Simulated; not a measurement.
## Cost against accuracy in the optics of MgH2O2 (model structure)

Aim: to see which settings the spectrum of MgH2O2 (model structure) depends on, and what each costs. The cell was made here by substitution or stacking, whether or not such a phase is known.

Main program and level: unnamed code; DFT, PBE, plane-wave PAW, default files, scalar-relativistic, independent-particle optical response without local fields.

## (1) Starting point

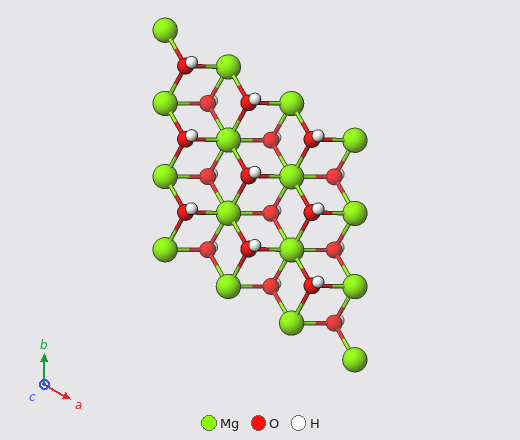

The starting structure, seen from above (magnesium green, oxygen red, hydrogen white). 3×3×1 cells are drawn. Some periodic images of atoms are drawn too.

The cell holds 5 atoms: 1 Mg, 2 O and 2 H. Its edges and angles: a = 3.393 Å, b = 3.395 Å, c = 31.925 Å, α = 90.0°, β = 90.0°, γ = 120.1°. All Mn replaced by Mg in a single layer of MnH2O2. Vacuum lies along c. The height across the vacuum is the one that the program set for its solve, not the one typed.

## (2) Relaxation

Spectra hang on bond lengths, so the cell is first brought to its minimum.

This step: DFT, PBE, plane-wave PAW, default files, scalar-relativistic, relaxation.

input.yaml reads:

```yaml
crystal:
  lattice:
    - [3.39315683, 0.0, 0.0]
    - [-1.70368151, 2.93707761, 0.0]
    - [0.0, 0.0, 20.04086868]
  atoms:
    - { symbol: Mg, position: [0.0, 0.0, 0.50009614] }
    - { symbol: O, position: [0.67354974, 0.3366134, 0.4463441] }
    - { symbol: O, position: [0.32186861, 0.67176714, 0.55531044] }
    - { symbol: H, position: [0.73522863, 0.40303933, 0.39863934] }
    - { symbol: H, position: [0.4177356, 0.76903388, 0.60136066] }
  periodic: [true, true, false]
kpoints:
  mp_grid: { grid: [9, 9, 1] }
scf:
  occupations: { method: fermi_dirac, width: 0.05 }
hamiltonian:
  xc: pbe
  pseudopotentials: { kind: paw }
output:
  forces: true
  stress: true
relax:
  f_tol: 0.02
  max_steps: 50
  cell: {}
```

On the command line:

```
> dft run input.yaml --threads 4 --pin off --max-ram 8192MiB --backend cpu --events-out ev --progress --plain --runs-dir out
```

Numbers of over 12 decimals in the logs are rounded to 6 here.

The log of the run:

```text
[...]
cell:  # Å, volume = 280.5016 Å³
    - [3.184760, 0.00442695, 0]
    - [-1.595215, 2.756594, 0]
    - [0, 0, 31.925423]
  atoms:
    - { symbol: Mg, position: [0.029580, 0.035970, 0.314090] }
    - { symbol: O, position: [0.696249, 0.369291, 0.281697] }
    - { symbol: O, position: [0.362916, 0.702652, 0.346483] }
    - { symbol: H, position: [0.696319, 0.369433, 0.251503] }
    - { symbol: H, position: [0.363318, 0.703108, 0.376677] }
[key lines of the parts left out:]
SCF converged after 5 iterations
Free energy (F): -3094.014749 eV
Fermi energy:    -2.848050 eV
P = ½ c Tr σ = 0.0012 N/m
```

It took 17 s on 4 threads of Intel Xeon Platinum 8488C (Sapphire Rapids), shared host; peak memory 0.69 GiB.

With the open boundary the program solves in a cell lengthened to 31.9 Å along the normal; volumes below are of that cell.

The steps of the relaxation:

| step | energy less that of the first step (eV) | largest force component (eV/Å) | volume (Å³) |
| --- | --- | --- | --- |
| 1 | 0.0000 | 0.6544 | 318.17 |
| 2 | -0.2294 | 0.6533 | 306.20 |
| 3 | -0.3395 | 0.9646 | 285.05 |
| 4 | -0.3556 | 0.0144 | 282.16 |
| 5* | -0.3426 | 0.0096 | 282.16 |
| 6 | -0.3442 | 0.0062 | 280.50 |
| 7* | -0.3431 | 0.0059 | 280.50 |

Relaxation steps marked * repeat the geometry before them on a plane-wave basis chosen anew for their cell, so energy and pressure can jump there.

| cell as run | before | after | change |
| --- | --- | --- | --- |
| a (Å) | 3.393 | 3.185 | -6.1 % |
| b (Å) | 3.395 | 3.185 | -6.2 % |
| γ (°) | 120.12 | 119.98 | -0.1 % |

The atoms that moved most (Å, along periodic axes as changes of fractional coordinates times the final cell, across vacuum about the mean position):

| atom | dx | dy | dz | length |
| --- | --- | --- | --- | --- |
| H5 | -0.068 | -0.182 | -0.026 | 0.196 |
| O3 | 0.081 | 0.085 | -0.067 | 0.136 |
| H4 | -0.070 | -0.093 | 0.040 | 0.123 |
| Mg1 | 0.037 | 0.099 | 0.005 | 0.106 |
| O2 | 0.020 | 0.090 | 0.048 | 0.104 |

The relaxed structure:

```xyz
5
Lattice="3.1848 0.0044 0.0000 -1.5952 2.7566 0.0000 0.0000 0.0000 31.9254" Properties=species:S:1:pos:R:3
Mg    0.0368    0.0993   10.0274
O     1.6283    1.0211    8.9933
O     0.0349    1.9385   11.0616
H     1.6283    1.0215    8.0293
H     0.0355    1.9398   12.0256
```

The relaxation ends with a largest force component of 0.0059 eV/Å.

## (3) Spectrum

With the density converged, the vertical transitions are summed over the zone.

This step: DFT, PBE, plane-wave PAW, default files, scalar-relativistic, independent-particle optical response without local fields.

input.yaml reads:

```yaml
crystal:
  lattice:
    - [3.1847597538, 0.0044269453, 0.0]
    - [-1.5952148089, 2.7565940261, 0.0]
    - [0.0, 0.0, 31.9254227055]
  atoms:
    - { symbol: Mg, position: [0.0295796916, 0.0359700274, 0.3140895624] }
    - { symbol: O, position: [0.6962490222, 0.3692907941, 0.2816970233] }
    - { symbol: O, position: [0.3629163865, 0.7026517577, 0.346482746] }
    - { symbol: H, position: [0.6963193654, 0.3694333122, 0.2515031617] }
    - { symbol: H, position: [0.3633181144, 0.7031078586, 0.3766767787] }
  periodic: [true, true, false]
kpoints:
  mp_grid: { grid: [10, 10, 1] }
scf:
  occupations: { method: fixed }
hamiltonian:
  xc: pbe
  pseudopotentials: { kind: paw }
output:
  optics:
    e_range: [0, 20]
    de: 0.05
    sigma: 0.15
    nscf_kmesh: { grid: [14, 14, 1] }
    bands: { spectra_wanted_up_to: 20 }
```

The log of the run:

```text
[...]
Crystal: 5 atoms, lattice volume = 280.502 Å³
Basis set: ecut = 420 eV, 5543 PW (Γ)
Bands: 17, of which v1, the nominal top of the filled ones, is band 12 counted from 1 (11 counted from 0)
[...]
k-points: 52 of 100 (time reversal used)
[...]
SCF 1 converged in 10 iterations: F = -3094.014793 eV  dr2 = 2.75e-12
[...]
SCF converged after 10 iterations
Free energy (F): -3094.014793 eV
[...]
Fermi energy:    -4.572793 eV
[...]
(head of the table of spectra)
# eps_inf(xx yy zz) = 1.249225 1.249252 1.264757
# eps_inf_bands = all
# eps_inf_summed_bands(xx yy zz) = 1.235495 1.235526 1.253940
# eps_inf_completed(xx yy zz) = 1.249225 1.249252 1.264757
# k_sum = mesh_cells
# eps2_relative_error = 0.0010
# eps_inf_relative_error = 0.0052
# f_sum_n_eff(xx yy zz) = 10.374020 10.374067 11.691324 of n_electrons = 24.000000
# f_sum_n_eff_momentum_only(xx yy zz) = 9.547402 9.547737 10.987956
# n_bands = 92
# n_bands_set_by = photon_energy
# valid_up_to_ev = 26.677857
# evaluated_top_ev = 103.750000
# all_electron_strengths = true
# band_completion = completed
# lanczos_steps = 6
# wanted_up_to_ev = 20.000000
# change_inside_cells = 0.0002 (estimated)
```

The job ended after 77 s (4 threads; peak memory 2.5 GiB).

Read-outs, printed or worked out from the files:

| Property | Result |
| --- | --- |
| static polarisability along x | 0.6332 Å |
| onset (0.5 % absorbance, or the direct gap if higher) | 3.364 eV |
| strongest absorbance peak | 12.29 eV |
| peak absorbance | 11.76 % |
| least direct gap on the mesh | 3.364 eV |
| bands summed | 92 |
| spectra valid up to | 26.68 eV |
| program's estimate of the k-sum error in Im epsilon | 0.1 % |
| electrons in the f-sum | 10.37 |

The absorbance of the free sheet, E ∥ x or y has structure finer than the step of the table below, so its rows give means over 1 eV, whole bins alone (the curve runs from 0 to 20 eV). Peaks (eV: height): 12.3: 11.8, 14.1: 8.42, 15.0: 6.24, 17.8: 7.82.

The absorbance of the free sheet, E ∥ x or y by photon energy; means over each step:

| photon energy (eV) | absorbance of the free sheet, E ∥ x or y (%) |
| --- | --- |
| 2 | 0 |
| 3 | 0.143 |
| 4 | 0.739 |
| 5 | 0.652 |
| 6 | 0.790 |
| 7 | 1.17 |
| 8 | 1.64 |
| 9 | 2.26 |
| 10 | 3.48 |
| 11 | 4.47 |
| 12 | 8.92 |
| 13 | 8.37 |
| 14 | 6.52 |
| 15 | 5.74 |
| 16 | 5.28 |
| 17 | 4.34 |
| 18 | 6.98 |
| 19 | 5.39 |

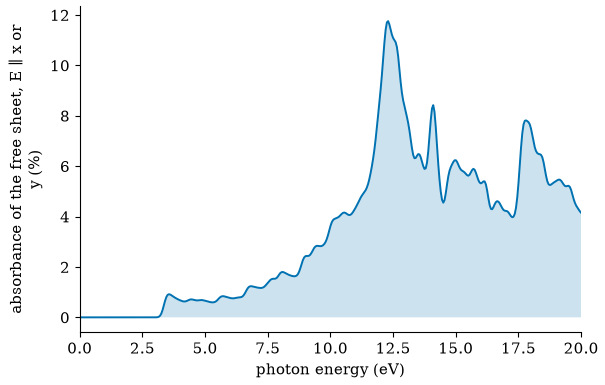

Absorbance of the free sheet, E ∥ x or y, plotted against photon energy.

## (4) Settings drawn wide

The geometry of step 3 again, with the occupations, the smearing width and the accuracy preset changed.

A run with unusual but legal settings.

Changes to input.yaml since step 3:

```diff
@@ -15,3 +15,3 @@
 scf:
-  occupations: { method: fixed }
+  occupations: { method: methfessel_paxton, width: 0.2 }
 hamiltonian:
@@ -26 +26,2 @@
     bands: { spectra_wanted_up_to: 20 }
+accuracy: low
```

The log of the run:

```text
[...]
Crystal: 5 atoms, lattice volume = 280.502 Å³
Basis set: ecut = 420 eV, 5543 PW (Γ)
Bands: 17, of which v1, the nominal top of the filled ones, is band 12 counted from 1 (11 counted from 0)
Symmetry: 1 space group operations
[...]
k-points: 52 of 100 (time reversal used)
[...]
SCF iter   1: F=—  HF=-3094.015077 eV  |F-HF|=—  |Δ(HF+E_count)|=         —  Δρ=7.00e-4  dr2=3.80e-3  ethr=1.77e-3  ⟨swp⟩=5.2  Hψ=4592  notcnv=0
[...]
SCF iter  10: F=-3094.014793 eV  HF=-3094.014793 eV  |F-HF|=4.55e-13  |Δ(HF+E_count)|=  5.18e-11  S|Δr|=    0.00e0  Δρ=4.67e-8  dr2=4.23e-12  ethr=1.00e-12  ⟨swp⟩=12.0  Hψ=3948  notcnv=0
SCF 1 converged in 10 iterations: F = -3094.014793 eV  dr2 = 4.23e-12
[...]
NSCF: frozen V_eff on 100 k-points
[...]
output.optics: what the bands over the 92 summed would add to eps1, eps2 and the energy-loss function is held between a lower and an upper bound (6 Lanczos steps). eps1, eps2 and their loss function (loss_summed_bands) are given on every row as the summed bands alone make them. Along an axis, on a row where the two bounds hold the loss function to about 1 % of the greater of itself and 0.5 % of |1/eps|, its cell (loss_completed) is given, with the completed eps1 and eps2 that it is formed of (a cell that is left empty reads nan in the table and null in the record). The two bounds hold it so along every axis on all 401 rows up to 20.000 eV. [rest of the remark cut]
SCF converged after 10 iterations
Stability not checked: this state was not tested for a lower state beside it, because cold or Methfessel-Paxton smearing, or corrected tetrahedra, fill the levels in a way that the test cannot read (fill_not_monotonic; see scf.lower_state_search)
Free energy (F): -3094.014793 eV
[...]
Internal energy: -3094.014793 eV  (E = F + TS)
E sigma→0 (E₀):  -3094.014793 eV
Fermi energy:    -2.885248 eV
Step filling:    the computed levels leave a gap of 3.3644 eV = 16.8 smearing widths at the electron count; against every level under it full and every level over it empty, smearing changes F+E_penalty+E_count by +3.26e-31 meV and its σ→0 estimate by -1.13e-29 meV
[...]
--- Band table (eV; the first three rows and the last of 52) ---
  k-point 0: bands = [... 8 lower, -5.1178, -5.1165, -4.5738, -4.5728, -1.2084 (-1.2084°), -0.8035 (-0.8036°), 0.1889, 0.2422, ... 1 higher]
  k-point 1: bands = [... 8 lower, -5.3202, -5.1686, -4.8561, -4.6015, -0.9505 (-0.9505°), -0.6263 (-0.6264°), 0.3927, 0.4378, ... 1 higher]
  k-point 2: bands = [... 8 lower, -5.8370, -5.4290, -5.2977, -4.6795, -0.2949 (-0.2949°), -0.1028 (-0.1028°), 0.9940, 1.0234, ... 1 higher]
  k-point 51: bands = [... 8 lower, -7.0363, -6.4023, -5.6055, -4.8911, 2.8410, 3.1868 (3.1868°), 3.8865 (3.8865°), 3.9596, ... 1 higher]
  ° read free of the cell's end (the report's vacuum.weakly_bound_levels)
```

The job ended after 78 s (4 threads; peak memory 2.5 GiB; 5.1 min of CPU time).

The run finished with changed settings (accuracy = "low", scf.occupations.method = "methfessel_paxton" and scf.occupations.width = 0.2); it serves as a test.

The static polarisability stays at 0.633 Å, the least direct gap stays at 3.36 eV, the onset stays at 3.36 eV and the strongest peak stays at 12.3 eV, at about the same cost.

The absorbance of the free sheet, sound run = this run has structure finer than the step of the table below, so its rows give means over 1 eV, whole bins alone (the curve runs from 0 to 20 eV). Peaks (eV: height): 12.3: 11.8, 14.1: 8.42, 15.0: 6.24, 17.8: 7.82.

The runs together. Absorbance of the free sheet, sound run = this run against photon energy; means over each step:

(Unchanged from step 3.)

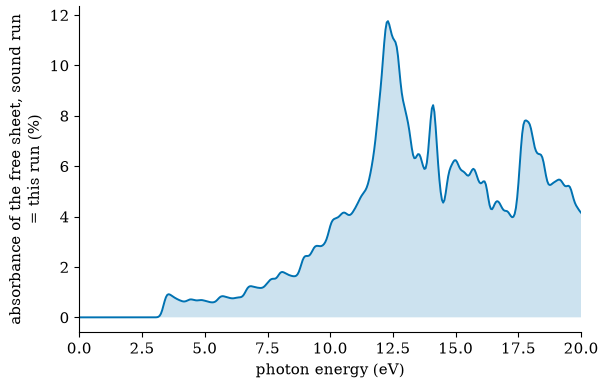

Absorbance of the free sheet, sound run = this run against photon energy.

## (5) Coarser mesh, 6×6×1

The spectrum is a sum over the zone, so the mesh is the first thing to converge.

Changes to input.yaml since step 4:

```diff
@@ -15,3 +15,3 @@
 scf:
-  occupations: { method: methfessel_paxton, width: 0.2 }
+  occupations: { method: fixed }
 hamiltonian:
@@ -24,4 +24,3 @@
     sigma: 0.15
-    nscf_kmesh: { grid: [14, 14, 1] }
+    nscf_kmesh: { grid: [6, 6, 1] }
     bands: { spectra_wanted_up_to: 20 }
-accuracy: low
```

The log of the run:

```text
[...]
Crystal: 5 atoms, lattice volume = 280.502 Å³
Basis set: ecut = 420 eV, 5543 PW (Γ)
Bands: 17, of which v1, the nominal top of the filled ones, is band 12 counted from 1 (11 counted from 0)
[...]
k-points: 52 of 100 (time reversal used)
[...]
SCF 1 converged in 10 iterations: F = -3094.014793 eV  dr2 = 2.75e-12
[...]
SCF converged after 10 iterations
Free energy (F): -3094.014793 eV
[...]
Fermi energy:    -4.572793 eV
[...]
(head of the table of spectra)
# eps_inf(xx yy zz) = 1.249291 1.249295 1.264736
# eps_inf_bands = all
# eps_inf_summed_bands(xx yy zz) = 1.235533 1.235546 1.253952
# eps_inf_completed(xx yy zz) = 1.249291 1.249295 1.264736
# k_sum = mesh_cells
# eps2_relative_error = 0.0013
# eps_inf_relative_error = 0.0059
# f_sum_n_eff(xx yy zz) = 10.395279 10.393244 11.706627 of n_electrons = 24.000000
# f_sum_n_eff_momentum_only(xx yy zz) = 9.560158 9.555162 10.998057
# n_bands = 92
# n_bands_set_by = photon_energy
# valid_up_to_ev = 26.676975
# evaluated_top_ev = 103.600000
# all_electron_strengths = true
# band_completion = completed
# lanczos_steps = 6
# wanted_up_to_ev = 20.000000
# change_inside_cells = 0.0005 (estimated)
```

Run time: 26 s. Hardware: 4 threads; peak memory 1.5 GiB; 98 s of CPU time.

This step gave:

```
static polarisability along x                       : 0.6333 Å
peak absorbance                                     : 11.77 %
program's estimate of the k-sum error in Im epsilon : 0.13 %
electrons in the f-sum                              : 10.40
```

The absorbance of the free sheet has structure finer than the step of the table below, so its rows give means over 1 eV, whole bins alone (the curve runs from 0 to 20 eV). Peaks (eV: height): base run 12.3: 11.8, 14.1: 8.42, 15.0: 6.24, 17.8: 7.82; coarser mesh, 6×6×1 12.3: 11.8, 14.1: 8.42, 15.0: 6.24, 17.8: 7.82.

The runs together. The absorbance of the free sheet by photon energy; means over each step:

| photon energy (eV) | base run (%) | coarser mesh, 6×6×1 (%) |
| --- | --- | --- |
| 2 | 0 | 0 |
| 3 | 0.143 | 0.143 |
| 4 | 0.739 | 0.739 |
| 5 | 0.652 | 0.652 |
| 6 | 0.790 | 0.789 |
| 7 | 1.17 | 1.17 |
| 8 | 1.64 | 1.64 |
| 9 | 2.26 | 2.26 |
| 10 | 3.48 | 3.48 |
| 11 | 4.47 | 4.47 |
| 12 | 8.92 | 8.91 |
| 13 | 8.37 | 8.37 |
| 14 | 6.52 | 6.53 |
| 15 | 5.74 | 5.74 |
| 16 | 5.28 | 5.28 |
| 17 | 4.34 | 4.34 |
| 18 | 6.98 | 6.98 |
| 19 | 5.39 | 5.39 |

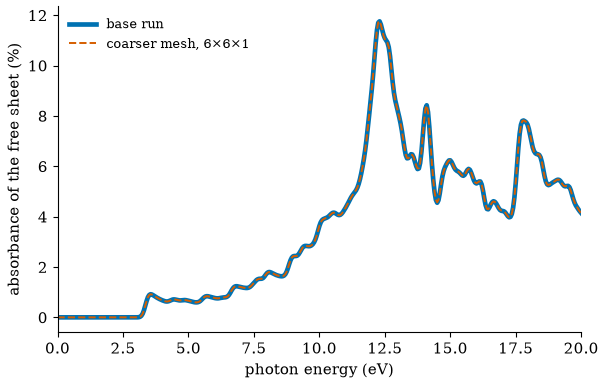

Absorbance of the free sheet against photon energy.

The static polarisability stays at 0.633 Å, the least direct gap stays at 3.36 eV, the onset stays at 3.36 eV and the strongest peak stays at 12.3 eV, in 33 % of the base run's time.

## (6) Results

```json
{"static polarisability along x": "0.633 Å", "onset (0.5 % absorbance, or the direct gap if higher)": "3.36 eV", "strongest absorbance peak": "12.3 eV", "peak absorbance": "11.8 %"}
```

In words: The static polarisability changes by under 1 % in “coarser mesh, 6×6×1”. In the base run the highest peak of the absorbance is 11.8 % of normally incident light, at 12.29 eV (E ∥ x, up to 20 eV). Excitons and phonon-assisted transitions are missing, and so are local fields; PBE gaps are as a rule too small, which pulls the onset down and the polarisability up. In the base run ε includes the program's bounded estimate of what the bands above those summed add. In the base run the cell is 31.9 Å high, and the in-plane polarisability is (ε − 1) times that height over 4π; a run in another cell uses its own height.

[Logs are printed without paths, hosts, clocks, repeated set-up lines and the standing remarks that a program may print on its own settings, such as how far it seeks lower states.]

[Hosts, paths, dates, database ids (printed as entryN), source tags and the programs' standing remarks are cut or masked in the printed files.]
